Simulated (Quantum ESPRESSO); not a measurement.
# Monolayer H-MoSe2: surface electronic structure, part 4 of 5

Wanted: the bands by layer, the work function or ionisation potential, and valence spectra of monolayer H-MoSe2.

From the literature, measured:
- Band energy, valence band maximum at K minus that at Gamma: 0.44 eV (micro-ARPES; exfoliated monolayer, graphene cap, graphite support; 110 K; Monolayer on graphite with graphene cap; analyzer energy resolution about 50 meV). “Determination of band offsets, hybridization, and exciton binding in 2D semiconductor heterostructures”, 2017, pmc:5298850.
- Spin–orbit splitting, valence band splitting at K: 180 meV (ARPES (earlier work); monolayer MoSe2; rounded literature value quoted for comparison). Quoted in “Electronic Structure, Surface Doping, and Optical Response in Epitaxial WSe2 Thin Films”, 2016, arxiv:1603.06308.
- Band energy, top valence band at Gamma relative to Fermi level: -1.91 eV (ARPES, 70 eV photons; MBE-grown monolayer, no potassium doping; 40 K; Relative to Fermi level, which depends on doping and substrate; only differences between band energies compare with an ideal-crystal calculation). “Direct observation of the transition from indirect to direct bandgap in atomically thin epitaxial MoSe2”, 2014, arxiv:1401.3386.

Quantum ESPRESSO 7.5; DFT, PBEsol, plane waves, ultrasoft GBRV pseudopotentials, scalar-relativistic (the session's first sound run).

So far, gap on the k-mesh (eV): step 2 (relaxing the atoms) 1.50; step 3 (self-consistent run) 1.50.

**6. With spin–orbit coupling: self-consistent run**

This step: DFT, PBEsol, plane waves, norm-conserving PseudoDojo pseudopotentials, with spin-orbit coupling (Quantum ESPRESSO 7.5).

Spin–orbit coupling splits and shifts levels of heavy atoms, so the bands are solved again with spinors.

scf.in

```
&control
  calculation = 'scf'
  prefix = 'pes'
  outdir = './tmp'
  pseudo_dir = './pp'
  tprnfor = .true.
/
&system
  ibrav = 0
  nat = 3
  ntyp = 2
  ecutwfc = 86.0
  ecutrho = 344.0
  occupations = 'smearing'
  nbnd = 62
  smearing = 'fd'
  degauss = 0.00147
  noncolin = .true.
  lspinorb = .true.
/
&electrons
  conv_thr = 1.8e-08
  mixing_beta = 0.3
  electron_maxstep = 120
  mixing_mode = 'local-TF'
/
ATOMIC_SPECIES
Se 78.9710 Se.upf
Mo 95.9500 Mo.upf
CELL_PARAMETERS angstrom
 3.292001890 0.000000000 0.000000000
 -1.646000940 2.850955940 0.000000000
 0.000000000 0.000000000 18.225536390
ATOMIC_POSITIONS crystal
Se 0.000000000 0.000000000 0.590462890
Mo 0.333333330 0.666666670 0.499942800
Se 0.000000000 0.000000000 0.409416980
K_POINTS automatic
12 12 1 0 0 0
```

The run is started by

```sh
> OMP_NUM_THREADS=1 mpirun -n 4 pw.x -nk 4 -in scf.in > scf.out
```

Log:

```text
[banner, memory and clock lines left out]
Program PWSCF v.7.5 starts

          URL

     Message from routine setup:
     using ibrav=0 with symmetry is DISCOURAGED, use correct ibrav instead

     G-vector sticks info

     bravais-lattice index     =            0
     lattice parameter (alat)  =       6.2210  a.u.
     unit-cell volume          =    1154.3234 (a.u.)^3
     number of atoms/cell      =            3
     number of atomic types    =            2
     number of electrons       =        46.00
     number of Kohn-Sham states=           62
     kinetic-energy cutoff     =      86.0000  Ry
     charge density cutoff     =     344.0000  Ry
     scf convergence threshold =      1.8E-08
     mixing beta               =       0.3000
     number of iterations used =            8  local-TF  mixing
     Exchange-correlation= PBESOL
                           (   1   4  10   8   0   0   0)
     Non magnetic calculation with spin-orbit

     celldm(1)=   6.220982  celldm(2)=   0.000000  celldm(3)=   0.000000
     celldm(4)=   0.000000  celldm(5)=   0.000000  celldm(6)=   0.000000

     crystal axes: (cart. coord. in units of alat)
               a(1) = (   1.000000   0.000000   0.000000 )
               a(2) = (  -0.500000   0.866025   0.000000 )
               a(3) = (   0.000000   0.000000   5.536308 )

     reciprocal axes: (cart. coord. in units 2 pi/alat)
               b(1) = (  1.000000  0.577351 -0.000000 )
               b(2) = (  0.000000  1.154701  0.000000 )
               b(3) = (  0.000000 -0.000000  0.180626 )

     PseudoPot. # 1 for Se read from file:
     ./pp/Se.upf
     Pseudo is Norm-conserving + core correction, Zval = 16.0
     Generated using ONCVPSP code by D. R. Hamann
     Using radial grid of 1214 points, 10 beta functions with:
                l(1) =   0
                l(2) =   0
                l(3) =   1
                l(4) =   1
                l(5) =   1
                l(6) =   1
                l(7) =   2
                l(8) =   2
                l(9) =   2
               l(10) =   2

     PseudoPot. # 2 for Mo read from file:
     ./pp/Mo.upf
     Pseudo is Norm-conserving + core correction, Zval = 14.0
     Generated using ONCVPSP code by D. R. Hamann
     Using radial grid of 1640 points, 10 beta functions with:
                l(1) =   0
                l(2) =   0
                l(3) =   1
                l(4) =   1
                l(5) =   1
                l(6) =   1
                l(7) =   2
                l(8) =   2
                l(9) =   2
               l(10) =   2

     atomic species   valence    mass     pseudopotential
     Se               16.00    78.97100     Se( 1.00)
     Mo               14.00    95.95000     Mo( 1.00)

      6 Sym. Ops. (no inversion) found

   Cartesian axes

     site n.     atom                  positions (alat units)
         1        Se     tau(   1) = (   0.0000000   0.0000000   3.2689844  )
         2        Mo     tau(   2) = (  -0.0000000   0.5773500   2.7678373  )
         3        Se     tau(   3) = (   0.0000000   0.0000000   2.2666585  )

     number of k points=    19  Fermi-Dirac smearing, width (Ry)=  0.0015
                       cart. coord. in units 2pi/alat
        k(    1) = (   0.0000000   0.0000000   0.0000000), wk =   0.0069444
        k(    2) = (   0.0000000   0.0962251   0.0000000), wk =   0.0416667
        k(    3) = (   0.0000000   0.1924502   0.0000000), wk =   0.0416667
        k(    4) = (   0.0000000   0.2886753   0.0000000), wk =   0.0416667
        k(    5) = (   0.0000000   0.3849004   0.0000000), wk =   0.0416667
        k(    6) = (   0.0000000   0.4811254   0.0000000), wk =   0.0416667
        k(    7) = (   0.0000000  -0.5773505   0.0000000), wk =   0.0208333
        k(    8) = (   0.0833333   0.1443376   0.0000000), wk =   0.0416667
        k(    9) = (   0.0833333   0.2405627   0.0000000), wk =   0.0833333
        k(   10) = (   0.0833333   0.3367878   0.0000000), wk =   0.0833333
        k(   11) = (   0.0833333   0.4330129   0.0000000), wk =   0.0833333
        k(   12) = (   0.0833333   0.5292380   0.0000000), wk =   0.0833333
        k(   13) = (   0.1666667   0.2886753   0.0000000), wk =   0.0416667
        k(   14) = (   0.1666667   0.3849004   0.0000000), wk =   0.0833333
        k(   15) = (   0.1666667   0.4811254   0.0000000), wk =   0.0833333
        k(   16) = (   0.1666667   0.5773505   0.0000000), wk =   0.0416667
        k(   17) = (   0.2500000   0.4330129   0.0000000), wk =   0.0416667
        k(   18) = (   0.2500000   0.5292380   0.0000000), wk =   0.0833333
        k(   19) = (   0.3333333   0.5773505   0.0000000), wk =   0.0138889

     Dense  grid:   124583 G-vectors     FFT dimensions: (  40,  40, 216)

     Initial potential from superposition of free atoms

     starting charge      45.9986, renormalised to      46.0000

     negative rho (up, down):  1.421E-05 0.000E+00
     Starting wfcs are   56 randomized atomic wfcs +    6 random wfcs

     per-process dynamical memory:   322.8 Mb

     Self-consistent Calculation

     iteration #  1     ecut=    86.00 Ry     beta= 0.30
     Davidson diagonalization with overlap
     ethr =  1.00E-02,  avg # of iterations =  7.3

     Threshold (ethr) on eigenvalues was too large:
     Diagonalizing with lowered threshold

     Davidson diagonalization with overlap
     ethr =  6.10E-04,  avg # of iterations =  2.1

     total energy              =    -625.06974302 Ry
     estimated scf accuracy    <       0.28545137 Ry

     iteration #  2     ecut=    86.00 Ry     beta= 0.30
     Davidson diagonalization with overlap
     ethr =  6.21E-04,  avg # of iterations =  1.0

     total energy              =    -625.03490862 Ry
     estimated scf accuracy    <       0.11385209 Ry

     iteration #  3     ecut=    86.00 Ry     beta= 0.30
     Davidson diagonalization with overlap
     ethr =  2.48E-04,  avg # of iterations =  2.8

     total energy              =    -625.04559074 Ry
     estimated scf accuracy    <       0.02236813 Ry

     iteration #  4     ecut=    86.00 Ry     beta= 0.30
     Davidson diagonalization with overlap
     ethr =  4.86E-05,  avg # of iterations =  5.3

     total energy              =    -625.04164974 Ry
     estimated scf accuracy    <       0.02835449 Ry

     iteration #  5     ecut=    86.00 Ry     beta= 0.30
     Davidson diagonalization with overlap
     ethr =  4.86E-05,  avg # of iterations =  2.0

     total energy              =    -625.04570784 Ry
     estimated scf accuracy    <       0.00156676 Ry

     iteration #  6     ecut=    86.00 Ry     beta= 0.30
     Davidson diagonalization with overlap
     ethr =  3.41E-06,  avg # of iterations =  7.6

     total energy              =    -625.04566166 Ry
     estimated scf accuracy    <       0.00049196 Ry

     iteration #  7     ecut=    86.00 Ry     beta= 0.30
     Davidson diagonalization with overlap
     ethr =  1.07E-06,  avg # of iterations =  3.3

     total energy              =    -625.04557278 Ry
     estimated scf accuracy    <       0.00030933 Ry

     iteration #  8     ecut=    86.00 Ry     beta= 0.30
     Davidson diagonalization with overlap
     ethr =  6.72E-07,  avg # of iterations =  5.8

     negative rho (up, down):  8.115E-08 0.000E+00

     total energy              =    -625.04563846 Ry
     estimated scf accuracy    <       0.00023148 Ry

     iteration #  9     ecut=    86.00 Ry     beta= 0.30
     Davidson diagonalization with overlap
     ethr =  5.03E-07,  avg # of iterations =  4.5

     negative rho (up, down):  5.536E-04 0.000E+00

     total energy              =    -625.04566558 Ry
     estimated scf accuracy    <       0.00007537 Ry

     iteration # 10     ecut=    86.00 Ry     beta= 0.30
     Davidson diagonalization with overlap
     ethr =  1.64E-07,  avg # of iterations =  5.1

     negative rho (up, down):  1.475E-06 0.000E+00

     total energy              =    -625.04567772 Ry
     estimated scf accuracy    <       0.00003705 Ry

     iteration # 11     ecut=    86.00 Ry     beta= 0.30
     Davidson diagonalization with overlap
     ethr =  8.05E-08,  avg # of iterations =  5.9

     negative rho (up, down):  2.012E-05 0.000E+00

     total energy              =    -625.04569237 Ry
     estimated scf accuracy    <       0.00000373 Ry

     iteration # 12     ecut=    86.00 Ry     beta= 0.30
     Davidson diagonalization with overlap
     ethr =  8.10E-09,  avg # of iterations =  5.2

     negative rho (up, down):  7.174E-06 0.000E+00

     total energy              =    -625.04569306 Ry
     estimated scf accuracy    <       0.00000009 Ry

     iteration # 13     ecut=    86.00 Ry     beta= 0.30
     Davidson diagonalization with overlap
     ethr =  2.04E-10,  avg # of iterations =  2.1

     total energy              =    -625.04569359 Ry
     estimated scf accuracy    <       0.00000006 Ry

     iteration # 14     ecut=    86.00 Ry     beta= 0.30
     Davidson diagonalization with overlap
     ethr =  1.38E-10,  avg # of iterations =  2.5

     End of self-consistent calculation

          k = 0.0000 0.0000 0.0000 ( 15491 PWs)   bands (ev):

   -59.7684 -59.7684 -47.0323 -47.0323 -47.0320 -47.0320 -46.9815 -46.9815
   -46.9812 -46.9812 -46.1486 -46.1486 -46.1482 -46.1482 -46.1062 -46.1062
   -46.1052 -46.1052 -46.0833 -46.0833 -46.0822 -46.0822 -35.5677 -35.5677
   -33.1257 -33.1257 -32.9875 -32.9875 -13.4085 -13.4085 -12.3297 -12.3297
    -4.5958  -4.5958  -1.3432  -1.3432  -1.3078  -1.3078  -0.8922  -0.8922
    -0.3849  -0.3849  -0.1858  -0.1858   0.6799   0.6799   3.7081   3.7081
     3.9780   3.9780   4.0177   4.0177   4.2410   4.2410   5.6895   5.6895
     6.1365   6.1365   6.5771   6.5771   7.3367   7.3367

          k = 0.0000 0.0962 0.0000 ( 15508 PWs)   bands (ev):

   -59.7668 -59.7668 -47.0321 -47.0321 -47.0319 -47.0319 -46.9815 -46.9815
   -46.9812 -46.9812 -46.1484 -46.1484 -46.1480 -46.1480 -46.1062 -46.1062
   -46.1053 -46.1053 -46.0833 -46.0833 -46.0821 -46.0821 -35.5725 -35.5725
   -33.1274 -33.1274 -32.9997 -32.9997 -13.3118 -13.3118 -12.2786 -12.2786
    -4.4784  -4.4784  -1.5737  -1.5736  -1.2988  -1.2987  -1.1572  -1.1571
    -0.4594  -0.4594  -0.0816  -0.0816   0.6483   0.6483   3.5335   3.5335
     3.6684   3.6684   3.9856   3.9857   4.0408   4.0409   5.9078   5.9078
     6.2707   6.2707   6.8725   6.8726   7.6581   7.6581

          k = 0.0000 0.1925 0.0000 ( 15510 PWs)   bands (ev):

   -59.7624 -59.7624 -47.0318 -47.0318 -47.0317 -47.0317 -46.9815 -46.9815
   -46.9810 -46.9810 -46.1479 -46.1479 -46.1477 -46.1477 -46.1062 -46.1062
[...]
6.6514   6.6514   7.3489   7.3490   8.5402   8.5402

          k = 0.0000 0.2887 0.0000 ( 15528 PWs)   bands (ev):

[...]
7.2405   7.2405   7.8933   7.8934   9.0294   9.0295

          k = 0.0000 0.3849 0.0000 ( 15544 PWs)   bands (ev):

[...]
7.9145   7.9145   8.1905   8.1905   8.6035   8.6035

          k = 0.0000 0.4811 0.0000 ( 15590 PWs)   bands (ev):

[...]
8.1694   8.1694   8.2321   8.2321   9.0356   9.0356

          k = 0.0000-0.5774 0.0000 ( 15590 PWs)   bands (ev):

[...]
8.3024   8.3024   8.4511   8.4511   9.1595   9.1595

          k = 0.0833 0.1443 0.0000 ( 15533 PWs)   bands (ev):

[...]
6.5279   6.5289   7.2315   7.2319   8.3185   8.3242

          k = 0.0833 0.2406 0.0000 ( 15520 PWs)   bands (ev):

[...]
7.0179   7.0191   7.7308   7.7312   9.1745   9.1823

          k = 0.0833 0.3368 0.0000 ( 15565 PWs)   bands (ev):

[...]
7.6812   7.6817   8.3599   8.3639   8.9053   8.9242

          k = 0.0833 0.4330 0.0000 ( 15546 PWs)   bands (ev):

[...]
8.1599   8.1726   8.3396   8.3407   9.1425   9.1499

          k = 0.0833 0.5292 0.0000 ( 15556 PWs)   bands (ev):

[...]
8.6806   8.7004   8.7904   8.8025   9.3185   9.3189

          k = 0.1667 0.2887 0.0000 ( 15539 PWs)   bands (ev):

[...]
7.5954   7.5960   8.3213   8.3254   9.3459   9.3787

          k = 0.1667 0.3849 0.0000 ( 15548 PWs)   bands (ev):

[...]
8.2985   8.2989   8.5458   8.5846   9.0791   9.0797

          k = 0.1667 0.4811 0.0000 ( 15548 PWs)   bands (ev):

[...]
8.8959   8.9018   8.9780   8.9804   9.8270   9.8720

          k = 0.1667 0.5774 0.0000 ( 15570 PWs)   bands (ev):

[...]
9.3677   9.3810   9.4819   9.5016   9.7260   9.7275

          k = 0.2500 0.4330 0.0000 ( 15555 PWs)   bands (ev):

[...]
8.6413   8.6963   8.9860   8.9896   9.4597   9.4989

          k = 0.2500 0.5292 0.0000 ( 15544 PWs)   bands (ev):

[...]
3.6573   3.6735   3.7597   3.8965   5.2519   5.3200   7.2532   7.2991
     8.4671   8.5388   9.5749   9.5906  10.0928  10.1137

          k = 0.3333 0.5774 0.0000 ( 15507 PWs)   bands (ev):

   -59.7415 -59.7415 -47.0311 -47.0302 -47.0301 -47.0298 -46.9818 -46.9813
   -46.9812 -46.9798 -46.1463 -46.1456 -46.1454 -46.1453 -46.1076 -46.1063
   -46.1057 -46.1050 -46.0828 -46.0824 -46.0813 -46.0804 -35.6609 -35.6414
   -33.2115 -33.1713 -33.1527 -33.1391 -11.3540 -11.3052 -11.2282 -11.2253
    -4.3078  -4.1843  -3.7762  -3.6117  -3.2011  -3.1210  -2.5423  -2.5020
    -2.1524  -1.9548  -1.1950  -1.1688   0.8114   0.9970   2.3900   2.4117
     3.5516   3.5639   4.0231   4.1663   5.3866   5.4627   7.4653   7.5652
     7.7824   7.8021   9.9231   9.9499  10.7458  10.7831

     the Fermi energy is     1.5598 ev

!    total energy              =    -625.04569378 Ry
     estimated scf accuracy    <          8.5E-09 Ry
     smearing contrib. (-TS)   =      -0.00000000 Ry
     internal energy E=F+TS    =    -625.04569378 Ry

     The total energy is F=E-TS. E is the sum of the following terms:
     one-electron contribution =   -2650.53481519 Ry
     hartree contribution      =    1321.10706113 Ry
     xc contribution           =    -116.42882440 Ry
     ewald contribution        =     820.81088467 Ry

     convergence has been achieved in  14 iterations

     Forces acting on atoms (cartesian axes, Ry/au):

     atom    1 type  1   force =     0.00000000    0.00000000    0.00419314
     atom    2 type  2   force =     0.00000000    0.00000000   -0.00005733
     atom    3 type  1   force =    -0.00000000   -0.00000000   -0.00413580

     Total force =     0.005890     Total SCF correction =     0.000369

     XML data file, charge density, pseudopotentials, collected wavefunctions

                                        0.00s GPU  (     369 calls)
```

Run time: 3.9 min. Hardware: 4 MPI ranks of Arm Neoverse V2, shared host.

This step gave:

```
free energy       : -8504.1799 eV
Fermi energy      : 1.560 eV
gap on the k-mesh : 1.393 eV
```

**7. With spin–orbit coupling: planar potential**

pp.x writes the bare plus Hartree potential and average.x takes its planar mean, whose flat part in the vacuum is the vacuum level.

pp.in

```
&inputpp
  prefix = 'pes'
  outdir = './tmp'
  filplot = 'v.dat'
  plot_num = 11
/
```

average.in

```
1
v.dat
1.0
400
3
3.779
```

The run is started by

```sh
> OMP_NUM_THREADS=1 pp.x -in pp.in > pp.out
> OMP_NUM_THREADS=1 average.x < average.in > average.out
```

Log:

```text
[banner, memory and clock lines left out]
Program POST-PROC v.7.5 starts

          URL

     ./tmp/pes.save/

     IMPORTANT: XC functional enforced from input :
     Exchange-correlation= PBESOL
                           (   1   4  10   8   0   0   0)
     Any further DFT definition will be discarded
     Please, verify this is what you really want

     G-vector sticks info

     Calling punch_plot, plot_num =  11
     Writing data to file  v.dat
     Message from routine chdens:
     namelist plot not found or invalid, exiting
```

The job ended after 1.6 s (1 MPI rank).

This step gave:

| Quantity | Value |
| --- | --- |
| ionisation potential, upper face | 5.321 eV |
| upper vacuum level less the lowest empty level (Kohn–Sham affinity) | 3.928 eV |
| ionisation potential, lower face | 5.321 eV |

From the valence-band maximum. Planar mean, electrostatic potential against z:

```tsv
z (Å)	planar mean, electrostatic potential (eV)
0	5.32
1	5.32
2	5.32
3	5.32
4	5.32
5	5.29
6	4.65
7	-6.28
8	-7.04
9	-27.9
10	-5.19
11	-10.9
12	3.99
13	5.26
14	5.32
15	5.32
16	5.32
17	5.32
18	5.32
```

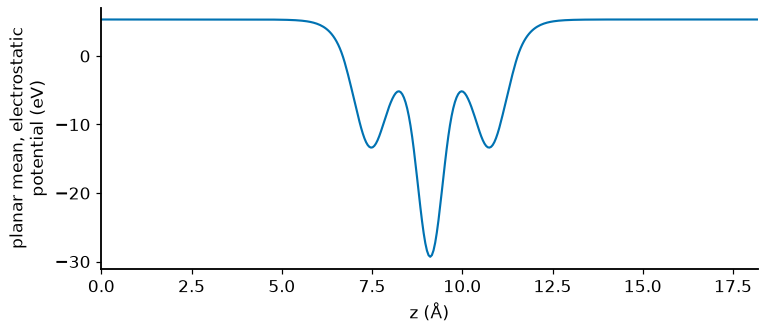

Planar mean, electrostatic potential against z.

(Continued in part 5 of 5.)

[Logs are printed without paths, hosts, clocks, repeated set-up lines and the standing remarks that a program may print on its own settings, such as how far it seeks lower states.]

[Hosts, paths, dates, database ids (printed as entryN), source tags and the programs' standing remarks are cut or masked in the printed files.]

[Maps of the electrostatic potential energy from the unnamed code leave out the sawtooth potential of an applied field or a dipole correction, so their vacuum need not be flat; work functions include it.]
